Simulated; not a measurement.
# Geometry relaxation of Pt3Pb

The run: geometry relaxation of Pt3Pb (Pm-3m, 4 atoms in the cell). Method and program: DFT PBEsol, scalar-relativistic, plane waves, PAW, no spin polarisation.

The structure was made by swapping elements on the sites of another compound; it need not be a known phase. It belongs to a series of runs on one base structure; here: Ge -> Pb, Ni -> Pt on all its sites, cell and atoms relaxed. Figures and captions count atoms from 1; the log counts them from 0 in places.

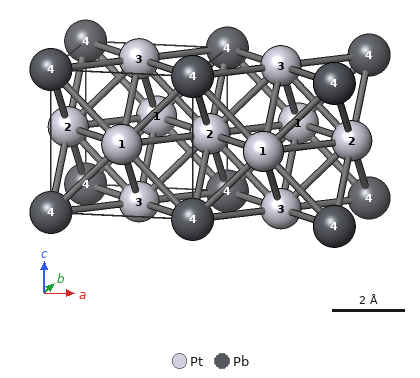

Figure 1. The starting structure (ball-and-stick view of the cell of the calculation, repeated 2 × 1 × 1, seen slightly off an axis; atoms are numbered from 1 in the order of the input). Near neighbours in the crystal (not all of them lie inside the picture): Pt has 4 Pb at 2.88 Å and 8 Pt at 2.88 Å; Pb has 12 Pt at 2.88 Å.

The input
```yaml
crystal:
  lattice:
    - [4.0683377883, 0.0, 0.0]
    - [0.0, 4.0683377883, 0.0]
    - [0.0, 0.0, 4.0683377883]
  atoms:
    - { symbol: Pt, position: [0.5, 0.0, 0.5] }
    - { symbol: Pt, position: [0.0, 0.5, 0.5] }
    - { symbol: Pt, position: [0.5, 0.5, 0.0] }
    - { symbol: Pb, position: [0.0, 0.0, 0.0] }
basis:
  ecutwfc: 420
kpoints:
  mp_grid: { grid: [10, 10, 10] }
hamiltonian:
  xc: pbesol
scf:
  occupations: { method: gaussian, width: 0.1 }
output:
  forces: true
  stress: true
  eigenvalues: true
  write_density: true
  write_potential: true
  elf: true
  volumetric_format: npy
relax:
  adjacent_minimum: "off"
  f_tol: 0.01
  max_steps: 60
  cell: { stress_tol: 0.1 }
```

Hardware: 1 thread of Intel Xeon @ 2.50GHz (Skylake/Cascade Lake), 192 GiB of memory available, shared host.

Run as:
```bash
dft run input.yaml --threads 1 --pin off --max-ram 2560MiB --backend cpu --events-out ev --progress --plain --runs-dir out
```

The program's output
```
Engine: dft, x86_64-unknown-linux-gnu
Pseudopotentials: kind: paw
Pseudopotential: Pt, paw, valence charge 18, recommended cutoff 420 eV (normal), Pt.paw
Pseudopotential: Pb, paw, valence charge 14, recommended cutoff 420 eV (normal), Pb.paw
Functional definition: PBEsol
  exchange = pbesol_x
  correlation = pbesol_c
Crystal: 4 atoms, lattice volume = 67.337 Å³
Basis set: ecut = 420 eV, 1357 PW (Γ), exchange–correlation on 60×60×60 points (8 copies of the dense FFT grid, shifted against one another)
Bands: 41, of which v1, the nominal top of the filled ones, is band 34 counted from 1 (33 counted from 0)
Symmetry: 48 space group operations
Space group: Pm-3m (ITA 221), of the structure as read, at distance tolerance 4.1e-5 Å
k-points: 56 of 1000
Non-local potential: Pt, projectors of the file, l = 0: 3, l = 1: 2, l = 2: 2, l = 3: 1
Non-local potential: Pb, projectors of the file, l = 0: 2, l = 1: 2, l = 2: 2, l = 3: 2
PAW form: soft (Blöchl's): semilocal exchange-correlation on the pseudo side does not see the compensation charge
PAW frozen core: Pt, regenerated for the run's functional, and the local potential with it (the file was generated under x = pbe(κ = 0.804, μ = 0.2195149727645171), c = pbe(β = 0.06672455060314922))
PAW frozen core: Pb, regenerated for the run's functional, and the local potential with it (the file was generated under x = pbe(κ = 0.804, μ = 0.2195149727645171), c = pbe(β = 0.06672455060314922))
PAW one-centre angular grid: Pt, 590 points (default); XC on 64 Gauss nodes
PAW one-centre angular grid: Pb, 590 points (default); XC on 64 Gauss nodes
Initial density: superposition of atomic densities (neutral atoms: chi_scale 0, normalization atom), corrected by the library's trained network
Initial wavefunctions: pseudopotential atomic-orbital guess
Functional: x = pbesol(κ = 0.804, μ = 0.12345679012345678), c = pbesol(β = 0.046)
SCF iter   1: F=—  HF=-48906.719885 eV  |F-HF|=—  |Δ(HF+E_count)|=         —  Δρ=4.77e-3  dr2=6.64e-3  ethr=1.77e-3  ⟨swp⟩=6.7  Hψ=9076  notcnv=0  defer=1
preconditioner: auto → Kerker (q_TF=auto, 2.733 Å⁻¹)  [metal: Δε(μ)=0.016 eV  Ē_g=11.556 eV  σ=0.100 eV  W_gap=0.09  n_scr=26 (ndim 8)  ℏωp=30.0 eV  f_vac=0.000  D(μ)=1.20/eV (n_scr^D=6)]
SCF iter   2: F=—  HF=-48906.719490 eV  |F-HF|=—  |Δ(HF+E_count)|=   3.96e-4  Δρ=2.54e-3  dr2=1.87e-3  ethr=9.77e-6  ⟨swp⟩=2.2  Hψ=3837  notcnv=0  defer=3
SCF iter   3: F=—  HF=-48906.719201 eV  |F-HF|=—  |Δ(HF+E_count)|=   2.88e-4  Δρ=3.17e-4  dr2=7.11e-5  ethr=2.75e-6  ⟨swp⟩=2.0  Hψ=3304  notcnv=0  defer=3
SCF iter   4: F=—  HF=-48906.719190 eV  |F-HF|=—  |Δ(HF+E_count)|=   1.15e-5  Δρ=7.59e-5  dr2=6.20e-6  ethr=1.05e-7  ⟨swp⟩=2.4  Hψ=3008  notcnv=0  defer=3
SCF iter   5: F=—  HF=-48906.719188 eV  |F-HF|=—  |Δ(HF+E_count)|=   1.88e-6  Δρ=1.78e-5  dr2=2.69e-7  ethr=9.12e-9  ⟨swp⟩=2.1  Hψ=3119  notcnv=0  defer=3
SCF iter   6: F=-48906.719188 eV  HF=-48906.719188 eV  |F-HF|=9.15e-9  |Δ(HF+E_count)|=   5.23e-8  Δρ=4.15e-6  dr2=1.62e-8  ethr=1.47e-10  ⟨swp⟩=13.4  Hψ=16423  notcnv=0
SCF 1 converged in 6 iterations: F = -48906.719188 eV  dr2 = 1.62e-8
  greatest PAW one-centre occupation: 1.000 electrons in one spin orbital (limit 2), on the Pt atom at site 0 (counted from 0), in its partial waves of l = 0
relax step   1: F+E_penalty+E_count = -48906.71918804 eV  Δ(F+E_penalty+E_count) = +0.000e0 eV  max|allowed force component| = 2.616e-28 eV/Å  Δτ_max = 0.0000 Å  P = -0.068 GPa  Ω = 67.337 Å³  (6 SCF iters, dr2 threshold 1.00e-7 eV, accepted)
Initial density: handed on by an earlier stage of this run
Initial wavefunctions: pseudopotential atomic-orbital guess (no wavefunctions were taken with the density)
iter 1 solved again at ethr=4.14e-8 eV; its pass at ethr=3.10e-3 eV (dr2=2.81e-5 eV) is discarded
SCF iter   1: F=—  HF=-48906.719187 eV  |F-HF|=—  |Δ(HF+E_count)|=         —  Δρ=3.96e-6  dr2=1.42e-8  ethr=4.14e-8  ⟨swp⟩=4.0  Hψ=15267  notcnv=0
preconditioner: auto → Kerker (q_TF=auto, 2.733 Å⁻¹)  [metal: Δε(μ)=0.125 eV  Ē_g=11.569 eV  σ=0.100 eV  W_gap=0.50  n_scr=26 (ndim 8)  ℏωp=30.0 eV  f_vac=0.000  D(μ)=1.20/eV (n_scr^D=6)]
SCF iter   2: F=—  HF=-48906.719188 eV  |F-HF|=—  |Δ(HF+E_count)|=   1.24e-6  Δρ=2.82e-6  dr2=8.44e-9  ethr=2.08e-11  ⟨swp⟩=3.0  Hψ=4791  notcnv=0
SCF iter   3: F=—  HF=-48906.719188 eV  |F-HF|=—  |Δ(HF+E_count)|=   1.59e-9  Δρ=1.24e-6  dr2=1.03e-9  ethr=1.24e-11  ⟨swp⟩=2.0  Hψ=3157  notcnv=0
SCF iter   4: F=—  HF=-48906.719188 eV  |F-HF|=—  |Δ(HF+E_count)|=  1.82e-10  Δρ=5.28e-7  dr2=2.12e-10  ethr=1.51e-12  ⟨swp⟩=2.3  Hψ=3427  notcnv=0
iter 5 did not close the SCF: its close was put off for the readings that it lacked (scf_convergence_deferred on its scf_iter line)
SCF iter   5: F=-48906.719188 eV  HF=-48906.719188 eV  |F-HF|=0.00e0  |Δ(HF+E_count)|=  7.28e-11  Δρ=8.53e-8  dr2=5.48e-12  ethr=1.00e-12  ⟨swp⟩=1.9  Hψ=2444  notcnv=0
SCF iter   6: F=-48906.719188 eV  HF=-48906.719188 eV  |F-HF|=2.91e-11  |Δ(HF+E_count)|=  2.91e-11  Δρ=2.06e-8  dr2=2.41e-13  ethr=1.00e-12  ⟨swp⟩=5.9  Hψ=10958  notcnv=0
SCF 2 converged in 6 iterations: F = -48906.719188 eV  dr2 = 2.41e-13
  greatest PAW one-centre occupation: 1.000 electrons in one spin orbital (limit 2), on the Pt atom at site 2 (counted from 0), in its partial waves of l = 0
relax step   2: F+E_penalty+E_count = -48906.71918804 eV  Δ(F+E_penalty+E_count) = -5.974e-9 eV  max|allowed force component| = 2.898e-28 eV/Å  Δτ_max = 0.0000 Å  P = -0.068 GPa  Ω = 67.337 Å³  stress off target by 6.82e-2 GPa  SCF on the basis re-selected at this cell (its energy is not comparable with the rows above)  (6 SCF iters)
```

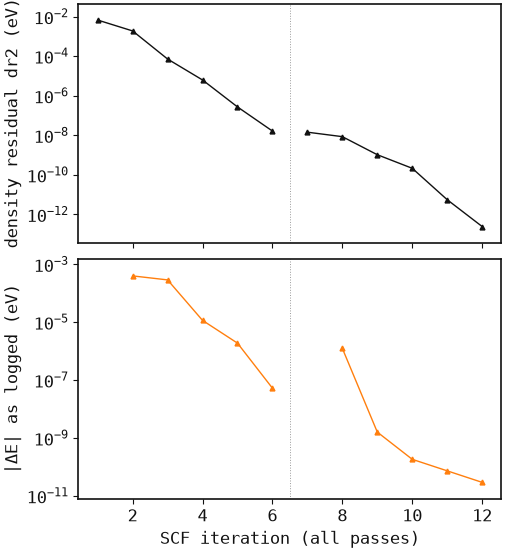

Figure 2. Convergence of the self-consistent field: density residual dr2 and size of the energy change against the SCF iteration. The dotted lines part the SCF passes of the relaxation: geometry steps, rejected trials and re-solves on a re-selected basis. The passes take 6 and 6 iterations.

```
basis re-selected at this cell: Δ(F+E_penalty+E_count) = -5.974e-9 eV, ΔP = -0.000 GPa vs the last step (what re-selecting the basis moved, of the pressure what is left beyond the Pulay correction that the steps carried, after the strain that the cell walked since its last selection, with what the two solves' SCF thresholds leave and, on support functions, any second-order correction that the steps lacked; it is no measure of the basis error at this ecutwfc). This SCF's stress stands 6.82e-2 GPa from its target on what of the cell is left free (relax.cell.stress_tol is 1.00e-1 GPa) and its largest allowed force component is 2.90e-28 eV/Å (relax.f_tol is 1.00e-2 eV/Å): within both
SCF converged after 6 iterations
Free energy (F): -48906.719188 eV
Harris-Foulkes:  -48906.719188 eV  (|F-HF|=2.91e-11)
Internal energy: -48906.713169 eV  (E = F + TS)
E sigma→0 (E₀):  -48906.716179 eV
Entropy (-TS):   -0.006019 eV (-1.505 meV/atom)
Fermi energy:    20.828611 eV
--- Per-component energies (eV) ---
  E_band       = -419.073417
  E_kinetic    = 2211.936795
  E_local      = -5554.524434  (includes V_loc(G=0)·N_el)
  E_nonlocal   = 965.753128
  E_hartree    = 2109.316625
  E_xc         = -999.536103
  E_vxc        = -1039.834291  (∫ρ·V_xc dr)
  E_paw        = -38212.999818  (= ΣΔE_a)
  E_vpaw       = -1221.038471  (= ΣTr[D̂ρ^β])
  E_aug_tail   = 0.000625  (compensation charges beyond the density's cutoff)
  E_ewald      = -9427.583047
  E_core_change = 0.923060  (= ΣΔE_core)
  E_smearing   = -0.006019  (= −TS)
  E_closure    = -0.000000  (closes the sum)
  Σ components = -48906.719188   (vs F -48906.719188, Δ=0.00e0)
--- Forces (eV/Å), atoms counted from 1 ---
  atom   1  Pt     0.00000000    -0.00000000     0.00000000
  atom   2  Pt     0.00000000     0.00000000     0.00000000
  atom   3  Pt     0.00000000    -0.00000000     0.00000000
  atom   4  Pb    -0.00000000     0.00000000     0.00000000
  max |Σ_I F_I| component: 4.31e-28 eV/Å
--- Stress (GPa, compression-positive) ---
       -0.068176       0.000000       0.000000
       -0.000000      -0.068176       0.000000
        0.000000       0.000000      -0.068176
  P = ⅓ Tr σ = -0.0682 GPa (-0.682 kbar)
--- Band table (eV; the first three rows and the last of 56) ---
  k-point 0: bands = ["-77.4370", "-77.4176", "-77.4176", "-31.7536", "-31.7536", "-31.7536", "-31.6399", "-31.6399", "-31.6399", "-31.5300", "-31.5300", "-31.5300", "3.5666", "3.5666", "3.6213", "3.6213", "3.6213", "8.4774", "14.0155", "15.6379", "15.6379", "15.6379", "15.6814", "15.6814", "18.5169", "18.5169", "18.5169", "19.6916", "19.6916", "19.8440", "19.8440", "19.8440", "20.4439", "20.9458", "20.9458", "20.9458", "22.3801", "26.9155", "26.9155", "28.6560", "28.6560"]
  k-point 1: bands = ["-77.4366", "-77.4180", "-77.4176", "-31.7507", "-31.7507", "-31.7488", "-31.6407", "-31.6407", "-31.6401", "-31.5354", "-31.5323", "-31.5323", "3.5711", "3.5776", "3.6223", "3.6253", "3.6253", "8.5819", "14.0792", "15.5724", "15.6557", "15.6661", "15.6661", "15.7673", "18.2366", "18.2366", "18.4746", "19.0993", "19.6816", "19.7210", "19.8625", "19.8625", "20.3425", "20.9461", "21.2199", "21.2199", "22.8164", "26.8455", "26.8622", "28.7243", "28.7243"]
  k-point 2: bands = ["-77.4354", "-77.4192", "-77.4176", "-31.7423", "-31.7423", "-31.7349", "-31.6432", "-31.6432", "-31.6406", "-31.5507", "-31.5383", "-31.5383", "3.5829", "3.6066", "3.6248", "3.6357", "3.6357", "8.8879", "14.2000", "15.2268", "15.7045", "15.7351", "15.7351", "16.0181", "17.7909", "17.7909", "18.2180", "18.3627", "19.4509", "19.5985", "19.5985", "19.6283", "20.0710", "20.9470", "22.0323", "22.0323", "22.9415", "26.7188", "27.4461", "28.5834", "28.5834"]
  k-point 55: bands = ["-77.4241", "-77.4241", "-77.4241", "-31.7951", "-31.7493", "-31.7493", "-31.7493", "-31.5646", "-31.5646", "-31.5646", "-31.5236", "-31.5236", "3.5720", "3.5720", "3.5720", "3.7326", "3.7326", "10.5856", "14.9655", "14.9655", "14.9655", "17.1098", "17.1098", "17.1098", "17.6138", "17.6138", "17.6138", "18.5128", "18.5128", "18.5128", "18.9730", "18.9730", "20.1301", "20.5255", "20.5255", "20.5255", "20.8153", "24.3426", "24.3426", "24.3426", "32.9803"]
--- Relaxed structure (1 steps of the walk, 1 accepted, 1 SCFs on fresh bases) ---
  F+E_penalty+E_count = -48906.71918804 eV   max|allowed force component| = 2.898e-28 eV/Å   (the final SCF, on the basis selected at the relaxed cell)
  cell:  # Å, volume = 67.3366 Å³
    - [4.0683377883, 0.0, 0.0]
    - [0.0, 4.0683377883, 0.0]
    - [0.0, 0.0, 4.0683377883]
  atoms:
    - { symbol: Pt, position: [0.49999999999999994, 0.0, 0.49999999999999994] }
    - { symbol: Pt, position: [0.0, 0.49999999999999994, 0.49999999999999994] }
    - { symbol: Pt, position: [0.49999999999999994, 0.49999999999999994, 0.0] }
    - { symbol: Pb, position: [0.0, 0.0, 0.0] }
```

Trajectory as extended XYZ (Å, eV, eV/Å), 2 frames, from step=1 to step=2
```
4
Lattice="4.0683 0.0000 0.0000 0.0000 4.0683 0.0000 0.0000 0.0000 4.0683" Properties=species:S:1:pos:R:3:forces:R:3 step=1 energy=-48906.71919 pressure_GPa=-0.07
Pt    2.0342    0.0000    2.0342    0.0000   0.0000   0.0000
Pt    0.0000    2.0342    2.0342    0.0000   0.0000   0.0000
Pt    2.0342    2.0342    0.0000    0.0000   0.0000   0.0000
Pb    0.0000    0.0000    0.0000    0.0000   0.0000   0.0000
4
Lattice="4.0683 0.0000 0.0000 0.0000 4.0683 0.0000 0.0000 0.0000 4.0683" Properties=species:S:1:pos:R:3:forces:R:3 step=2 energy=-48906.71919 pressure_GPa=-0.07
Pt    2.0342    0.0000    2.0342    0.0000   0.0000   0.0000
Pt    0.0000    2.0342    2.0342    0.0000   0.0000   0.0000
Pt    2.0342    2.0342    0.0000    0.0000   0.0000   0.0000
Pb    0.0000    0.0000    0.0000    0.0000   0.0000   0.0000
```

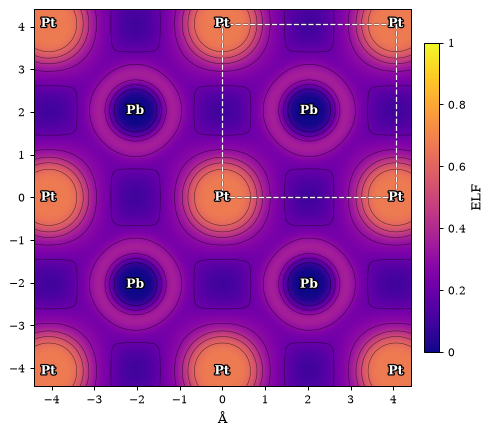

Figure 3. Electron localisation function on the (100) plane of the conventional cell. Atoms in the plane: Pt and Pb. Pt–Pb (2.88 Å): the ELF is about 0.25 at the midpoint (no localised pair between them). The strong features right at Pt lie inside the PAW spheres (semicore, d or f shells) and say nothing about bonding. In a PAW calculation such maps are meaningful between the atoms, not at the nuclei.

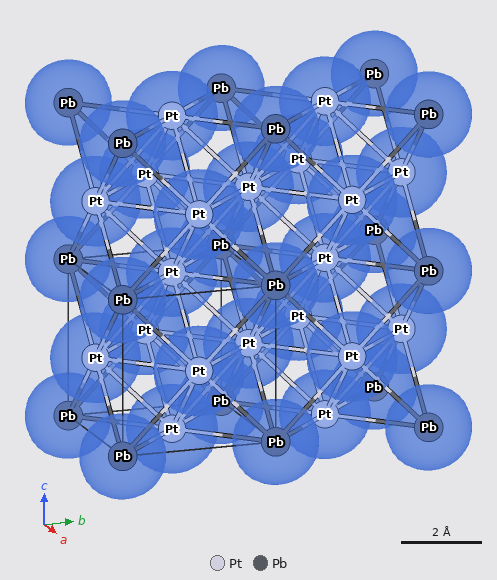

Figure 4. Isosurface of the valence pseudo-density at 0.5 e/Å³ (blue), seen slightly off an axis. Sticks mark near contacts. The outline is the cell set on symmetry axes. At this value the density breaks into separate islands; it holds about 80 % of the electrons treated as valence (semicore included). It is pinched off along the Pt–Pt (2.88 Å) and Pt–Pb (2.88 Å) contacts. On the grid the lowest density along these lines, outside the cores, is 0.32 e/Å³ (Pt–Pt, 2.88 Å) and 0.3 e/Å³ (Pt–Pb, 2.88 Å).

Key numbers

```tsv
quantity	value
outcome	converged
space group (tolerance 0.01 Å)	Pm-3m (221)
electrons treated	68
free energy	−48906.7192 eV
Fermi energy	20.829 eV
gap on the k-point mesh	none (metallic)
pressure	−0.07 GPa
final volume	67.34 Å³
largest force (length of the vector) at the end	under 0.001 eV/Å
final cell	a = 4.068 Å, b = 4.068 Å, c = 4.068 Å, α = 90.00°, β = 90.00°, γ = 90.00°
wall time	28 s
peak memory	0.49 GiB
```

Remarks

Spin–orbit coupling is left out, which matters for Pb and Pt.
